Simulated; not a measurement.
**Single-point calculation, with input and output: TiAl**

System: TiAl (P4/mmm, 2 atoms in the cell).
Method: DFT LDA, scalar-relativistic, plane waves, PAW, PAW set soft_1, no spin polarisation.

The structure derives from an entry of the Crystallography Open Database. Figures and captions count atoms from 1; the log counts them from 0 in places.

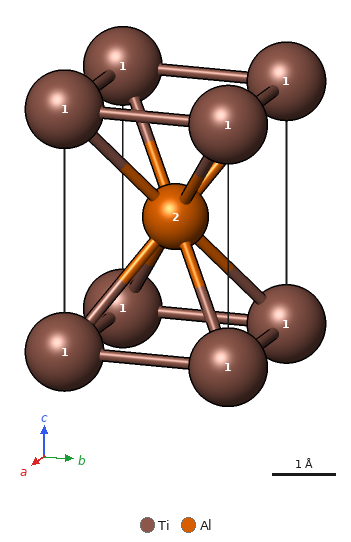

Fig. 1: The input geometry (ball-and-stick view of the cell of the calculation, seen slightly off an axis; atoms are numbered from 1 in the order of the input). An atom can appear more than once, as a periodic image. Near neighbours in the periodic cell (some may lie outside the picture): Ti has 8 Al at 2.80 Å and 4 Ti at 2.76 Å; Al has 4 Al at 2.76 Å and 8 Ti at 2.80 Å.

### The input
```yaml
crystal:
  lattice:
    - [2.7645361166, 0.0, 0.0]
    - [0.0, 2.7645361166, 0.0]
    - [0.0, 0.0, 4.0033798064]
  atoms:
    - { symbol: Ti, position: [0.0, 0.0, 0.0] }
    - { symbol: Al, position: [0.5, 0.5, 0.5] }
basis:
  ecutwfc: 520.0
kpoints:
  mp_grid: { grid: [18, 18, 12] }
hamiltonian:
  xc: lda
  pseudopotentials: { kind: paw, paw: { folder: soft_1 } }
scf:
  occupations: { method: gaussian, width: 0.15 }
output:
  forces: true
  stress: true
  eigenvalues: true
  write_density: true
  write_potential: true
  elf: true
  volumetric_format: npy
```

Command:
```bash
dft run input.yaml --threads 2 --pin off --max-ram 4096MiB --backend cpu --events-out ev --progress --plain --runs-dir out
```

### Output
```
Warning: [file] the record states the generating functional pbe (its physics header spells it `PBE`), which answers neither for hamiltonian.xc's functional nor for the lda family's — results may be inconsistent (PPs are generated against a specific XC)
Warning: [file] the record states the generating functional pbe (its physics header spells it `PBE`), which answers neither for hamiltonian.xc's functional nor for the lda family's — results may be inconsistent (PPs are generated against a specific XC)
Engine: dft, aarch64-unknown-linux-gnu
Pseudopotentials: kind: paw
Pseudopotential: Ti, paw, valence charge 12, recommended cutoff 420 eV (normal), [file]
Pseudopotential: Al, paw, valence charge 3, recommended cutoff 420 eV (normal), [file]
Functional definition: SPW92
  exchange = slater_x
  correlation = pw_c
Crystal: 2 atoms, lattice volume = 30.596 Å³
Basis set: ecut = 520 eV, 815 PW (Γ)
Bands: 12, of which v1, the nominal top of the filled ones, is band 8 counted from 1 (7 counted from 0)
Symmetry: 16 space group operations
Space group: P4/mmm (ITA 123), of the structure as read, at distance tolerance 3.1e-5 Å
k-points: 385 of 3888
Non-local potential: Ti, projectors of the file, l = 0: 3, l = 1: 2, l = 2: 3, l = 3: 1
Non-local potential: Al, projectors of the file, l = 0: 2, l = 1: 2, l = 2: 1
PAW form: soft (Blöchl's): semilocal exchange-correlation on the pseudo side does not see the compensation charge
PAW frozen core: Ti, regenerated for the run's functional, and the local potential with it (the file was generated under x = pbe(κ = 0.804, μ = 0.2195149727645171), c = pbe(β = 0.06672455060314922))
PAW frozen core: Al, regenerated for the run's functional, and the local potential with it (the file was generated under x = pbe(κ = 0.804, μ = 0.2195149727645171), c = pbe(β = 0.06672455060314922))
PAW one-centre angular grid: Ti, 590 points (default); XC on 64 Gauss nodes
PAW one-centre angular grid: Al, 110 points (default); XC on 64 Gauss nodes
Initial density: superposition of atomic densities (chi_scale 0.1, normalization cell, long waves kept (reshape's long-wave potential 0.00 eV rms))
Initial wavefunctions: pseudopotential atomic-orbital guess
Functional: x = slater, c = lda
SCF iter   1: F=—  HF=-2964.315351 eV  |F-HF|=—  |Δ(HF+E_count)|=         —  Δρ=4.36e-2  dr2=5.71e-1  ethr=3.10e-3  ⟨swp⟩=4.7  Hψ=23085  notcnv=0
preconditioner: auto → none  [metal: Δε(μ)=0.012 eV  Ē_g=5.693 eV  σ=0.150 eV  W_gap=0.04  n_scr=6 (ndim 8)  ℏωp=17.8 eV  f_vac=0.000  D(μ)=1.45/eV (n_scr^D=14)  sad-step TF]
SCF iter   2: F=—  HF=-2964.137482 eV  |F-HF|=—  |Δ(HF+E_count)|=   1.78e-1  Δρ=2.27e-2  dr2=2.06e-1  ethr=3.10e-3  ⟨swp⟩=2.0  Hψ=9268  notcnv=0  defer=51
SCF iter   3: F=—  HF=-2964.045519 eV  |F-HF|=—  |Δ(HF+E_count)|=   9.20e-2  Δρ=3.98e-3  dr2=8.14e-3  ethr=1.38e-3  ⟨swp⟩=2.0  Hψ=7604  notcnv=0  defer=50
SCF iter   4: F=—  HF=-2964.043174 eV  |F-HF|=—  |Δ(HF+E_count)|=   2.34e-3  Δρ=9.05e-4  dr2=2.88e-4  ethr=5.43e-5  ⟨swp⟩=1.8  Hψ=7832  notcnv=0  defer=38
SCF iter   5: F=—  HF=-2964.043084 eV  |F-HF|=—  |Δ(HF+E_count)|=   8.98e-5  Δρ=1.46e-4  dr2=5.57e-6  ethr=1.92e-6  ⟨swp⟩=2.4  Hψ=5855  notcnv=0  defer=38
SCF iter   6: F=—  HF=-2964.043081 eV  |F-HF|=—  |Δ(HF+E_count)|=   3.18e-6  Δρ=2.33e-5  dr2=9.85e-8  ethr=6.67e-10  ⟨swp⟩=5.6  Hψ=24855  notcnv=0
SCF iter   7: F=-2964.043081 eV  HF=-2964.043081 eV  |F-HF|=1.06e-10  |Δ(HF+E_count)|=   2.01e-8  Δρ=1.70e-6  dr2=4.01e-10  ethr=6.57e-10  ⟨swp⟩=4.8  Hψ=22766  notcnv=0
the search or the solves at the SCF's close seem to have found levels that the self-consistency loop had missed (the run counts 1). By its estimate they hold under 1e-12 electrons; where the run keeps them, the occupations were computed again with them
SCF 1 converged in 7 iterations: F = -2964.043081 eV  dr2 = 4.01e-10
  greatest PAW one-centre occupation: 0.998 electrons in one spin orbital (limit 2), on the Ti atom at site 0 (counted from 0), in its partial waves of l = 0
SCF converged after 7 iterations
Free energy (F): -2964.043081 eV
Harris-Foulkes:  -2964.043081 eV  (|F-HF|=1.06e-10)
Internal energy: -2964.022933 eV  (E = F + TS)
E sigma→0 (E₀):  -2964.033007 eV
Entropy (-TS):   -0.020148 eV (-10.074 meV/atom)
Fermi energy:    11.430555 eV
--- Per-component energies (eV) ---
  E_band       = -154.598259
  E_kinetic    = 306.531171
  E_local      = -1114.395407  (includes V_loc(G=0)·N_el)
  E_nonlocal   = 76.863468
  E_hartree    = 465.938121
  E_xc         = -153.724740
  E_vxc        = -176.049298  (∫ρ·V_xc dr)
  E_paw        = -1439.813575  (= ΣΔE_a)
  E_vpaw       = -179.424282  (= ΣTr[D̂ρ^β])
  E_aug_tail   = -0.000026  (compensation charges beyond the density's cutoff)
  E_ewald      = -1105.803611
  E_core_change = 0.381667  (= ΣΔE_core)
  E_smearing   = -0.020148  (= −TS)
  E_closure    = 0.000000  (closes the sum)
  Σ components = -2964.043081   (vs F -2964.043081, Δ=0.00e0)
--- Forces (eV/Å), atoms counted from 1 ---
  atom   1  Ti    -0.00000000     0.00000000     0.00000000
  atom   2  Al    -0.00000000     0.00000000     0.00000000
  max |Σ_I F_I| component: 3.20e-31 eV/Å
--- Stress (GPa, compression-positive) ---
        0.043417       0.000000       0.000000
        0.000000       0.043417       0.000000
        0.000000       0.000000      -0.028362
  P = ⅓ Tr σ = 0.0195 GPa (0.195 kbar)
--- Band table (eV; the first three rows and the last of 385) ---
  k-point 0: bands = ["-44.4692", "-21.1831", "-20.6911", "-20.6911", "2.1852", "9.4408", "10.5040", "11.1485", "13.7241", "13.7241", "14.9218", "17.9812"]
  k-point 1: bands = ["-44.4691", "-21.1846", "-20.6911", "-20.6911", "2.2522", "9.1680", "10.5154", "11.2712", "13.6967", "13.6967", "14.9228", "18.1913"]
  k-point 2: bands = ["-44.4689", "-21.1889", "-20.6910", "-20.6910", "2.4488", "8.5338", "10.5469", "11.5019", "13.6240", "13.6240", "14.9255", "18.7570"]
  k-point 384: bands = ["-44.3151", "-21.1982", "-21.1982", "-21.0534", "8.7164", "9.0573", "9.0573", "13.4908", "13.6773", "14.2285", "15.9115", "15.9115"]
```

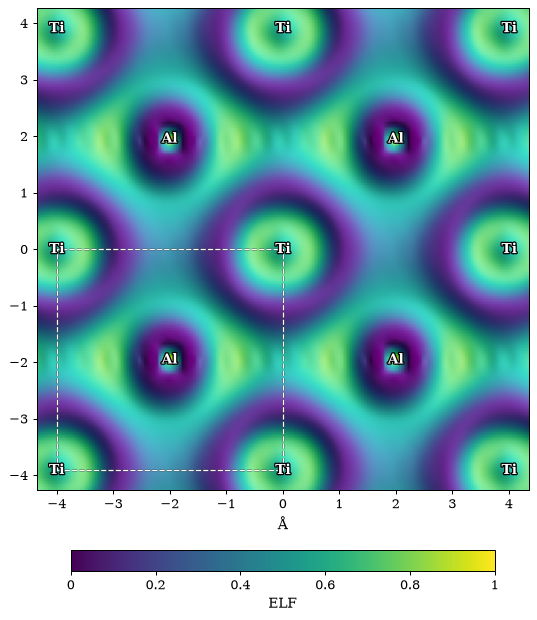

Fig. 2: ELF on the (110) plane of the conventional cell. The strong features right at Ti lie inside the PAW spheres (semicore, d or f shells) and say nothing about bonding. The fields are those of the smooth PAW valence density.

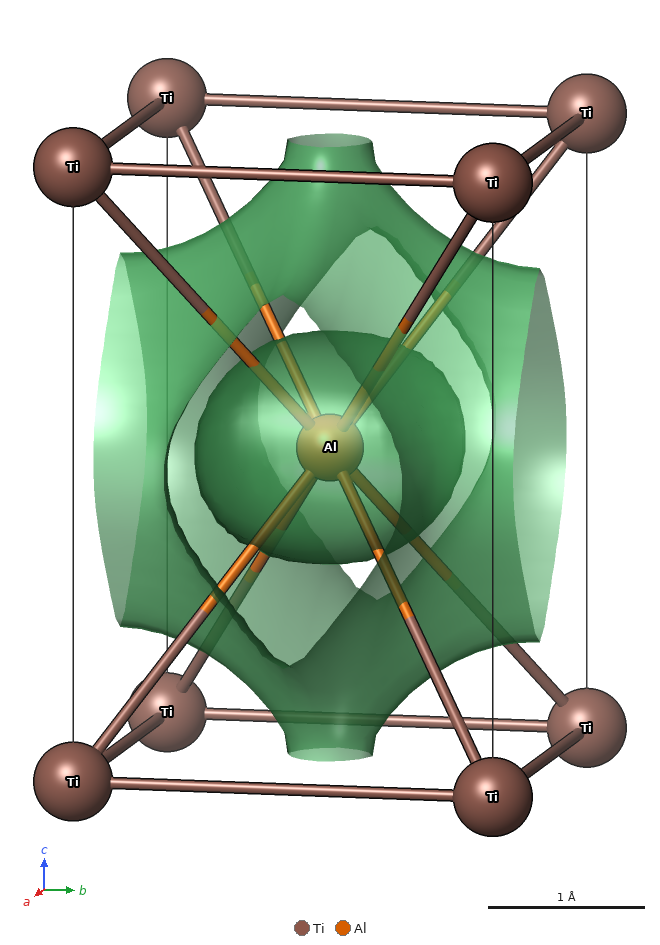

Fig. 3: Isosurface of the electron localisation function at 0.5 (green), seen slightly off an axis. Only the valence region is drawn (cores and ρ < 0.01 e/Å³ removed). Sticks mark near contacts. The outline is the cell set on symmetry axes. Profiles from the grid: Ti–Ti (2.76 Å): the ELF is about 0.30 at the midpoint; no shared electron pair. Al–Al (2.76 Å): the ELF peaks at about 0.70 between the atoms.

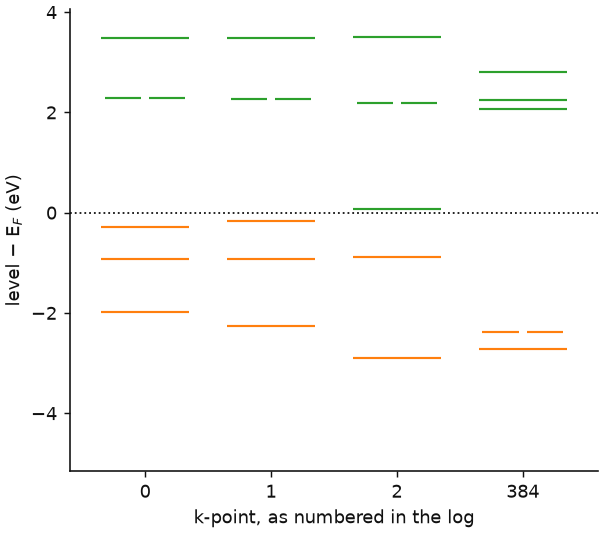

Fig. 4: Kohn–Sham levels near the Fermi level (dotted) at the few k-points that the log prints; levels within 0.02 eV of each other stand side by side. The system is metallic on the full mesh.

### Results in brief

```csv
quantity,value
outcome,converged
space group (tolerance 0.01 Å),P4/mmm (123)
electrons treated,15
free energy,−2964.0431 eV
Fermi energy,11.431 eV
gap on the k-point mesh,none (metallic)
pressure,0.02 GPa
largest force (length of the vector),under 0.001 eV/Å
hardware,"2 threads of Arm Neoverse N1, 98 GiB of memory available, shared host"
wall time,13 s (CPU time 26 s)
peak memory,0.44 GiB
```

### Remarks

The program warns: the PAW datasets were made with another functional.
